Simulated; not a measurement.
# ZrPbO3: rattled cells, part 2 of 2

The task, for ZrPbO3: compute energies and forces of randomly disturbed cells.

DFT PBEsol, scalar-relativistic, plane waves, PAW. Earlier steps stand in the parts before.

## Step 7: Point rms move = 0.184 Å

Contents of input.yaml:

```yaml
crystal:
  lattice:
    - [4.4200241257, 0.1758467594, 0.0027694307]
    - [0.1758467594, 3.9897242951, 0.1635884412]
    - [0.0027694307, 0.1635884412, 4.4370790254]
  atoms:
    - { symbol: Zr, position: [0.0145444888, -0.0060649116, -0.0297192609] }
    - { symbol: Pb, position: [0.4956328362, 0.5108231051, 0.4923996973] }
    - { symbol: O, position: [0.5142757801, -0.0336230367, 0.0289929185] }
    - { symbol: O, position: [0.0260034616, 0.0450515103, 0.5203804732] }
    - { symbol: O, position: [-0.0504565668, 0.4838133329, -0.0120538282] }
basis:
  ecutwfc: 420
kpoints:
  mp_grid: { grid: [6, 6, 6] }
hamiltonian:
  xc: pbesol
scf:
  occupations: { method: gaussian, width: 0.05 }
output:
  forces: true
  stress: true
  eigenvalues: true
```

On the command line:

```sh
> dft run input.yaml --threads 2 --pin off --max-ram 5120MiB --backend cpu --events-out ev --progress --plain --runs-dir out
```

The program printed:

```text
[... 36 lines left out ...]
SCF 1 converged in 6 iterations: F = -17569.904572 eV  dr2 = 5.27e-8
SCF converged after 6 iterations
Free energy (F): -17569.904572 eV
Harris-Foulkes:  -17569.904572 eV  (|F-HF|=1.13e-8)
Internal energy: -17569.904572 eV  (E = F + TS)
E sigma→0 (E₀):  -17569.904572 eV
Fermi energy:    9.318065 eV
--- Per-component energies (eV) ---
  E_band       = -178.132976
  E_kinetic    = 1137.426271
  E_local      = -2666.346546  (includes V_loc(G=0)·N_el)
  E_nonlocal   = 574.239658
  E_hartree    = 947.088602
  E_xc         = -597.781457
  E_vxc        = -602.824940  (∫ρ·V_xc dr)
  E_paw        = -13606.815834  (= ΣΔE_a)
  E_vpaw       = -514.811242  (= ΣTr[D̂ρ^β])
  E_aug_tail   = 0.007276  (compensation charges beyond the density's cutoff)
  E_ewald      = -3358.056242
  E_core_change = 0.333701  (= ΣΔE_core)
  E_smearing   = -0.000000  (= −TS)
  E_closure    = -0.000000  (closes the sum)
  Σ components = -17569.904572   (vs F -17569.904572, Δ=0.00e0)
--- Forces (eV/Å), atoms counted from 1 ---
  atom   1  Zr     0.18488346    -0.37913730     0.57163826
  atom   2  Pb     0.31775332    -0.07802880    -0.40628497
  atom   3  O     -0.97359503     0.12871982     0.12531476
  atom   4  O      0.19828206    -0.55221327    -0.52525710
  atom   5  O      0.27265688     0.88067938     0.23463567
  max |Σ_I F_I| component: 4.66e-5 eV/Å
--- Stress (GPa, compression-positive) ---
      -15.470500      -5.499994      -0.251255
       -5.499995      -0.281569      -2.324528
       -0.251255      -2.324528     -11.512651
  P = ⅓ Tr σ = -9.0882 GPa (-90.882 kbar)
--- Band table (eV; the first three rows and the last of 112) ---
  k-point 0: bands = ["-38.8255", "-17.1117", "-17.0507", "-16.8940", "-8.1971", "-7.8098", "-7.7500", "-7.4829", "-7.4790", "-7.4627", "-7.2641", "-6.9593", "1.9150", "5.6382", "5.7168", "6.3094", "6.9483", "7.1055", "7.2855", "7.4282", "7.7106", "8.1175", "12.0742", "12.3503", "12.8134", "13.7550"]
  k-point 1: bands = ["-38.8252", "-17.1320", "-17.0586", "-16.8934", "-8.1523", "-7.7557", "-7.7075", "-7.4883", "-7.4784", "-7.4615", "-7.2515", "-6.9652", "1.7225", "5.6213", "5.7961", "6.3256", "6.7823", "7.0310", "7.2343", "7.4580", "7.5635", "8.1506", "12.1593", "12.4745", "12.7644", "13.2888"]
  k-point 2: bands = ["-38.8246", "-17.1814", "-17.0646", "-16.8922", "-8.0823", "-7.6625", "-7.6080", "-7.5021", "-7.4783", "-7.4594", "-7.2317", "-6.9371", "1.3887", "5.3721", "5.6029", "6.3018", "6.6285", "7.0340", "7.3227", "7.4364", "7.7035", "8.2032", "11.3118", "12.6258", "12.9548", "13.0855"]
  k-point 111: bands = ["-38.8172", "-17.4109", "-17.1851", "-17.0062", "-7.7260", "-7.7056", "-7.5468", "-7.4606", "-7.4256", "-6.7127", "-6.5754", "-6.4354", "2.1792", "4.1232", "4.3261", "4.3810", "4.4623", "5.1093", "5.3484", "8.0609", "8.2738", "8.5197", "12.9249", "13.6482", "13.9158", "14.2719"]
```

Wall time 9.1 s (2 threads of Arm Neoverse V2, shared host); peak memory 0.45 GiB.

## Step 8: rms move = 0.323 Å

Contents of input.yaml:

```yaml
crystal:
  lattice:
    - [4.1620106015, 0.0206758897, -0.0326574572]
    - [0.0206758897, 4.1589914375, -0.0402393066]
    - [-0.0326574572, -0.0402393066, 4.1218269543]
  atoms:
    - { symbol: Zr, position: [-0.0088341791, 0.0659868232, -0.0154508116] }
    - { symbol: Pb, position: [0.5121104997, 0.5208377991, 0.5542764667] }
    - { symbol: O, position: [0.5491955725, -0.0785991652, 0.0492034646] }
    - { symbol: O, position: [0.0026786458, -0.0043868492, 0.4157820093] }
    - { symbol: O, position: [-0.0551505389, 0.4961613922, -0.0038111289] }
basis:
  ecutwfc: 420
kpoints:
  mp_grid: { grid: [6, 6, 6] }
hamiltonian:
  xc: pbesol
scf:
  occupations: { method: gaussian, width: 0.05 }
output:
  forces: true
  stress: true
  eigenvalues: true
```

On the command line:

```sh
> dft run input.yaml --threads 2 --pin off --max-ram 5120MiB --backend cpu --events-out ev --progress --plain --runs-dir out
```

The program printed:

```text
Warning: RAYON_NUM_THREADS=2 ignored (pool sized by the plan → 2); use --threads N
Engine: dft, aarch64-unknown-linux-gnu
Pseudopotentials: kind: paw
Pseudopotential: Zr, paw, valence charge 12, recommended cutoff 420 eV (normal), Zr.paw
Pseudopotential: Pb, paw, valence charge 14, recommended cutoff 420 eV (normal), Pb.paw
Pseudopotential: O, paw, valence charge 6, recommended cutoff 420 eV (normal), O.paw
Functional definition: PBEsol
  exchange = pbesol_x
  correlation = pbesol_c
Crystal: 5 atoms, lattice volume = 71.335 Å³
Basis set: ecut = 420 eV, 1367 PW (Γ), exchange–correlation on 60×60×60 points (8 copies of the dense FFT grid, shifted against one another)
Bands: 27, of which v1, the nominal top of the filled ones, is band 22 counted from 1 (21 counted from 0)
Symmetry: 1 space group operations
Space group: P1 (ITA 1), of the structure as read, at distance tolerance 4.1e-5 Å
k-points: 112 of 216 (time reversal used)
Non-local potential: Zr, projectors of the file, l = 0: 3, l = 1: 2, l = 2: 2, l = 3: 2
Non-local potential: Pb, projectors of the file, l = 0: 2, l = 1: 2, l = 2: 2, l = 3: 2
Non-local potential: O, projectors of the file, l = 0: 2, l = 1: 2, l = 2: 1
PAW form: soft (Blöchl's): semilocal exchange-correlation on the pseudo side does not see the compensation charge
PAW frozen core: Zr, regenerated for the run's functional, and the local potential with it (the file was generated under x = pbe(κ = 0.804, μ = 0.2195149727645171), c = pbe(β = 0.06672455060314922))
PAW frozen core: Pb, regenerated for the run's functional, and the local potential with it (the file was generated under x = pbe(κ = 0.804, μ = 0.2195149727645171), c = pbe(β = 0.06672455060314922))
PAW frozen core: O, regenerated for the run's functional, and the local potential with it (the file was generated under x = pbe(κ = 0.804, μ = 0.2195149727645171), c = pbe(β = 0.06672455060314922))
PAW one-centre angular grid: Zr, 590 points (default); XC on 64 Gauss nodes
PAW one-centre angular grid: Pb, 590 points (default); XC on 64 Gauss nodes
PAW one-centre angular grid: O, 110 points (default); XC on 64 Gauss nodes
Initial density: superposition of atomic densities (neutral atoms: chi_scale 0, normalization atom), corrected by the library's trained network
Initial wavefunctions: pseudopotential atomic-orbital guess
Functional: x = pbesol(κ = 0.804, μ = 0.12345679012345678), c = pbesol(β = 0.046)
SCF iter   1: F=—  HF=-17568.548265 eV  |F-HF|=—  |Δ(HF+E_count)|=         —  Δρ=1.75e-2  dr2=2.01e-1  ethr=1.77e-3  ⟨swp⟩=6.3  Hψ=14695  notcnv=0
preconditioner: auto → Resta (q_TF=auto, 2.517 Å⁻¹)  ε∞=4.3  [insulator: Δε(μ)=1.660 eV  Ē_g=15.700 eV  σ=0.050 eV  W_gap=1.00  n_scr=18 (ndim 8)  ℏωp=28.5 eV  f_vac=0.000  D(μ)=0.00/eV (n_scr^D=0)  ε∞_Penn≈4.3]
SCF iter   2: F=—  HF=-17568.509455 eV  |F-HF|=—  |Δ(HF+E_count)|=   3.88e-2  Δρ=4.71e-3  dr2=1.77e-2  ethr=4.56e-4  ⟨swp⟩=2.1  Hψ=4464  notcnv=0  defer=111
SCF iter   3: F=—  HF=-17568.505825 eV  |F-HF|=—  |Δ(HF+E_count)|=   3.63e-3  Δρ=1.12e-3  dr2=8.83e-4  ethr=4.02e-5  ⟨swp⟩=2.0  Hψ=3887  notcnv=0
automatic band count: iteration 3 solves 26 bands in place of 27: the levels show a gap, and the empty bands left out lie too high to hold charge; the band table lists the bands solved (type scf.n_extra_bands for more)
SCF iter   4: F=—  HF=-17568.505694 eV  |F-HF|=—  |Δ(HF+E_count)|=   1.30e-4  Δρ=1.99e-4  dr2=2.06e-5  ethr=2.01e-6  ⟨swp⟩=2.1  Hψ=4064  notcnv=0
SCF iter   5: F=—  HF=-17568.505701 eV  |F-HF|=—  |Δ(HF+E_count)|=   6.28e-6  Δρ=3.78e-5  dr2=9.34e-7  ethr=4.68e-8  ⟨swp⟩=2.0  Hψ=5091  notcnv=0
SCF iter   6: F=-17568.505701 eV  HF=-17568.505701 eV  |F-HF|=6.18e-8  |Δ(HF+E_count)|=   1.15e-7  Δρ=1.27e-5  dr2=9.55e-8  ethr=2.27e-10  ⟨swp⟩=7.0  Hψ=14020  notcnv=0
SCF 1 converged in 6 iterations: F = -17568.505701 eV  dr2 = 9.55e-8
SCF converged after 6 iterations
Free energy (F): -17568.505701 eV
Harris-Foulkes:  -17568.505701 eV  (|F-HF|=6.18e-8)
Internal energy: -17568.505701 eV  (E = F + TS)
E sigma→0 (E₀):  -17568.505701 eV
Fermi energy:    10.759465 eV
--- Per-component energies (eV) ---
  E_band       = -121.135870
  E_kinetic    = 1154.278138
  E_local      = -2599.929742  (includes V_loc(G=0)·N_el)
  E_nonlocal   = 576.270835
  E_hartree    = 937.107948
  E_xc         = -601.999163
  E_vxc        = -608.468181  (∫ρ·V_xc dr)
  E_paw        = -13609.015208  (= ΣΔE_a)
  E_vpaw       = -517.513157  (= ΣTr[D̂ρ^β])
  E_aug_tail   = 0.007382  (compensation charges beyond the density's cutoff)
  E_ewald      = -3425.559592
  E_core_change = 0.333701  (= ΣΔE_core)
  E_smearing   = -0.000000  (= −TS)
  E_closure    = -0.000000  (closes the sum)
  Σ components = -17568.505701   (vs F -17568.505701, Δ=0.00e0)
--- Forces (eV/Å), atoms counted from 1 ---
  atom   1  Zr     2.05433967    -5.11720260    -3.39855274
  atom   2  Pb     0.15344146     1.17788681    -0.58634563
  atom   3  O     -3.64739979     0.53671766    -1.73497445
  atom   4  O      0.86253691    -0.43244862     6.85332842
  atom   5  O      0.57721197     3.83504890    -1.13348318
  max |Σ_I F_I| component: 1.30e-4 eV/Å
--- Stress (GPa, compression-positive) ---
        5.943053      -2.755276       2.418258
       -2.755276      21.051209      -0.412366
        2.418258      -0.412366      11.360320
  P = ⅓ Tr σ = 12.7849 GPa (127.849 kbar)
--- Band table (eV; the first three rows and the last of 112) ---
  k-point 0: bands = ["-36.7666", "-15.6806", "-15.4164", "-15.0735", "-7.1368", "-6.4973", "-6.4500", "-6.1546", "-6.1222", "-6.0982", "-5.7955", "-5.5793", "3.1613", "6.5968", "6.8507", "7.0027", "7.4401", "7.8126", "8.2268", "8.6311", "9.1553", "9.3923", "13.0993", "13.9160", "15.5402", "16.1060"]
  k-point 1: bands = ["-36.7655", "-15.7036", "-15.4609", "-15.0716", "-7.0779", "-6.4429", "-6.3327", "-6.1537", "-6.1336", "-6.0888", "-5.7286", "-5.5910", "2.8814", "6.5655", "6.7877", "7.1999", "7.4080", "7.7085", "8.1253", "8.5721", "8.9438", "9.3952", "13.3700", "13.9327", "14.7161", "15.7339"]
  k-point 2: bands = ["-36.7634", "-15.7757", "-15.5178", "-15.0677", "-6.9944", "-6.3741", "-6.1735", "-6.1631", "-6.1434", "-6.0306", "-5.6431", "-5.4286", "2.3991", "6.3431", "6.5490", "7.0558", "7.3770", "7.7559", "8.1157", "8.3362", "9.1192", "9.3774", "12.6856", "14.2037", "14.4007", "15.8170"]
  k-point 111: bands = ["-36.7555", "-15.9197", "-15.6601", "-15.2417", "-6.4800", "-6.3668", "-6.2628", "-6.1151", "-6.0565", "-5.3464", "-5.0824", "-5.0410", "3.1054", "4.8844", "5.1355", "5.3901", "5.7867", "6.1882", "7.1140", "9.3582", "9.5063", "9.8267", "14.3497", "14.5430", "15.3049", "16.1534"]
```

Wall time 8.7 s (2 threads of Arm Neoverse V2, shared host); peak memory 0.44 GiB.

## Step 9: All points together

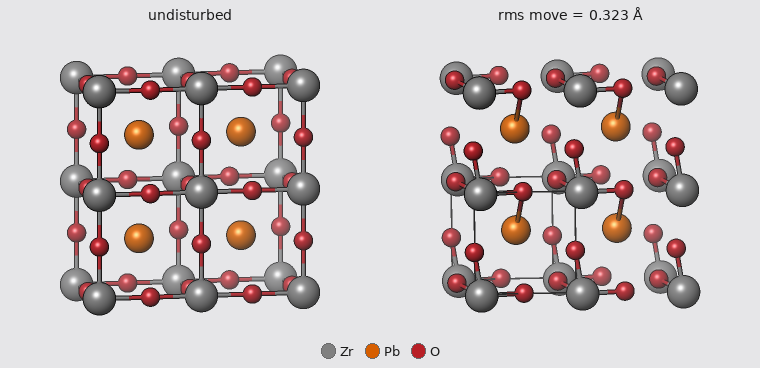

The undisturbed cell and the costliest point of the scan, at one scale, with neighbouring cells.

Collected from the runs (energy zero: the undisturbed cell):

```
rms move (Å)  ΔE (meV/atom)  largest force (eV/Å)  shortest distance (Å)  pressure (GPa)  gap on the mesh (eV)
       0.000            0.0                  0.00                   2.10            -7.4                  2.19
       0.051          222.0                  0.39                   2.10           -20.4                  1.66
       0.075           23.6                  1.57                   1.96            -3.5                  2.16
       0.096           23.3                  1.31                   1.99            -3.6                  2.20
       0.184          164.4                  0.99                   1.96            -9.1                  1.51
       0.323          444.2                  6.92                   1.80            12.8                  1.87
```

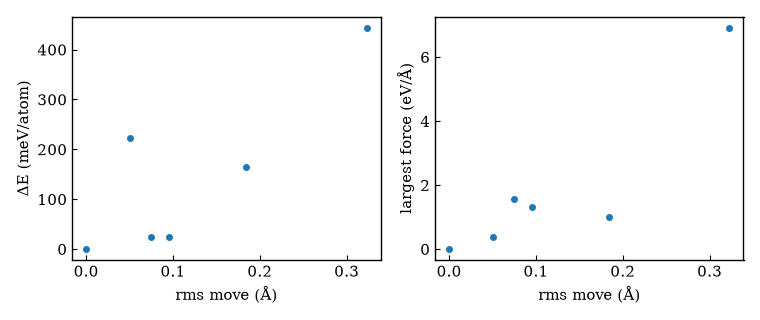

ΔE and largest force along the scan.

## Step 10: Summary of results

This closing draws on all 2 parts.

```
      quantity                                     value
costliest cell  444.2 meV/atom at an rms move of 0.323 Å
```

In words: The cost runs from 23.3 to 444.2 meV/atom. Energy over the square of the rms move lies between 2.5 and 86.4 eV/Å² per atom; a harmonic solid under isotropic random moves would keep it roughly constant, while strain and close contacts change it. The gap on the mesh stays between 1.51 and 2.20 eV. These runs have no spin-orbit coupling; with Pb it would split and shift bands.
